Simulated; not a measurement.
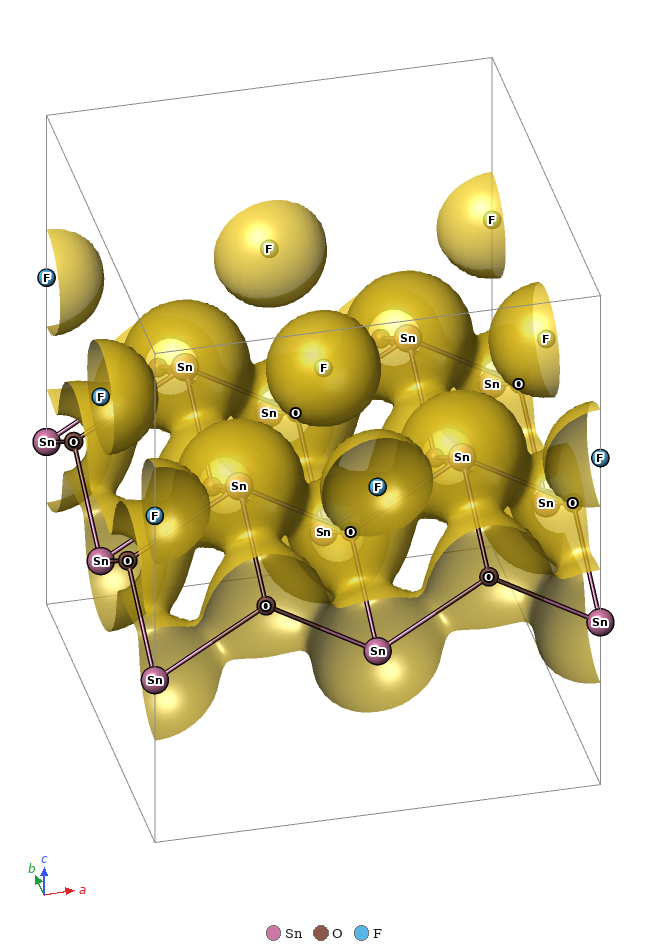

*Sn$_{2}$O$_{2}$F (slab). Isosurface of the valence pseudo-density at 0.3 e/Å³ (yellow), seen at an oblique angle. Sticks mark near contacts.*

A point of a scan over the structure, not its minimum; not relaxed (largest force 0.9 eV/Å); the SCF solution may not be the lowest one; PAW files of the earlier set (soft_1); the program warned that a starting moment wasn't kept; spin-polarised, but the moments vanished.

Level of theory: DFT PBE+D3(BJ), scalar-relativistic, plane waves, PAW.

```cif
data_structure
_symmetry_space_group_name_H-M 'P 1'
_symmetry_Int_Tables_number 1
_cell_length_a 3.8202
_cell_length_b 3.8202
_cell_length_c 17.8630
_cell_angle_alpha 90.000
_cell_angle_beta 90.000
_cell_angle_gamma 90.000
_cell_volume 260.69
loop_
_atom_site_label
_atom_site_type_symbol
_atom_site_fract_x
_atom_site_fract_y
_atom_site_fract_z
_atom_site_occupancy
Sn1 Sn 0.99995 0.99995 0.22393 1
O1 O 0.99995 0.49995 0.29007 1
O2 O 0.49995 0.99995 0.29007 1
Sn2 Sn 0.49995 0.49995 0.35621 1
F1 F 0.99995 0.99995 0.40520 1
```

Which contacts does the surface bridge?

At this value the density is joined into sheets; it holds about 85 % of the electrons treated as valence (semicore included). It bridges the sampled Sn–O (2.25 Å) contacts, where the density stays above the isovalue. It is pinched off along the sampled O–F (2.81 Å) and Sn–F (2.84 Å) contacts. On the grid the lowest density along these lines, outside the cores, is 0.45 e/Å³ (Sn–O, 2.25 Å), 0.09 e/Å³ (O–F, 2.81 Å) and 0.13 e/Å³ (Sn–F, 2.84 Å).

Timing: a run of the PBE+D3(BJ) relaxation behind this (5 atoms in its input) took 5.2 min of wall time on one thread of Arm Neoverse V2, with a peak memory of 0.62 GiB. The command was `dft run input.yaml --threads 1 --pin off --max-ram 3072MiB --backend cpu --events-out ev --progress --plain --runs-dir out`. The host was shared, so the time is rough. The program was a development build.
